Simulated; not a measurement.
# Density of states of BN by PBE and LDA

BN, hexagonal, space group P6₃/mmc (No. 194), a = 2.498 Å and c = 6.636 Å. The same cell was run with PBE and LDA. Each set counts from its own valence-band top. Curves are smoothed (Gaussian, σ = 0.1 eV).

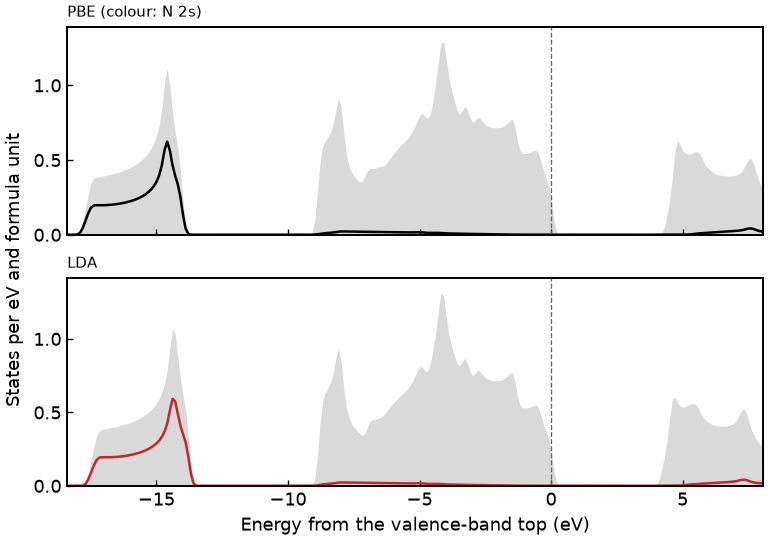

Means are taken over the group of filled bands that holds most of a shell.

```
level  gap (eV)  mean energy of filled N 2s (eV)  mean energy of filled N 2p (eV)
  PBE      4.29                           −15.51                            −4.13
  LDA      4.10                           −15.28                            −4.13
```

The gap is 0.19 eV wider with PBE. Counted from the valence-band top, the filled N 2s states lie at −15.28 eV on average with LDA and at −15.51 eV with PBE.

Unless a measurement is named, the values are calculated.

Measured cost of the runs behind these results (SCF, bands and DOS, BN, 4 atoms, k-mesh 12×12×4, cutoff 420 eV, dense mesh 24×24×8), all on 4 threads of Intel Xeon Platinum 8259CL at 2.50GHz (Skylake/Cascade Lake), shared host:

| level | wall time |
| --- | --- |
| PBE | 7.4 s |
| LDA | 3.1 s |
